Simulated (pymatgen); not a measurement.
# Reading strain from powder lines: Sr₃P₁₄

Sr₃P₁₄ in the monoclinic space group P2₁/c, a = 6.368 Å, b = 12.802 Å, c = 11.775 Å and β = 122.5° (computed by DFT). Kinematic patterns for Mo Kα radiation (0.7107 Å), computed for this cell and for copies with all axes scaled by −1.0 % and +1.0 %.

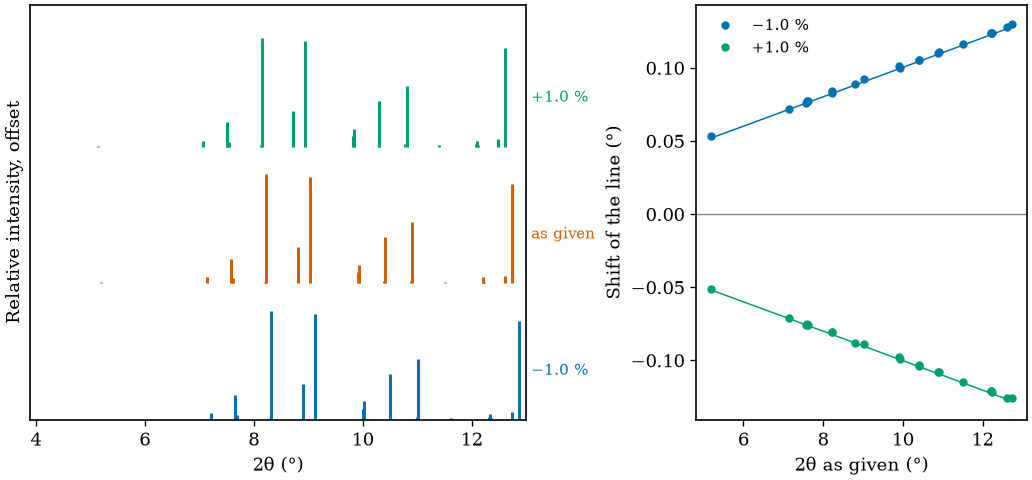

When every axis shrinks by 1.0 %, (011) at 5.19° moves by 0.05° and (013) at 12.74° by 0.13°. Differentiating Bragg's law gives Δ(2θ) = −2 tan θ · Δd/d (the curves on the right), so the same strain shifts lines at high angles most. That's why lattice constants are best taken from them. The run says nothing on whether this crystal structure is the stable one.

What the underlying runs cost (pymatgen, X-ray powder pattern, Sr3P14): 3 runs, 1.1 s each, on 1 thread of Arm Neoverse V2, shared host.
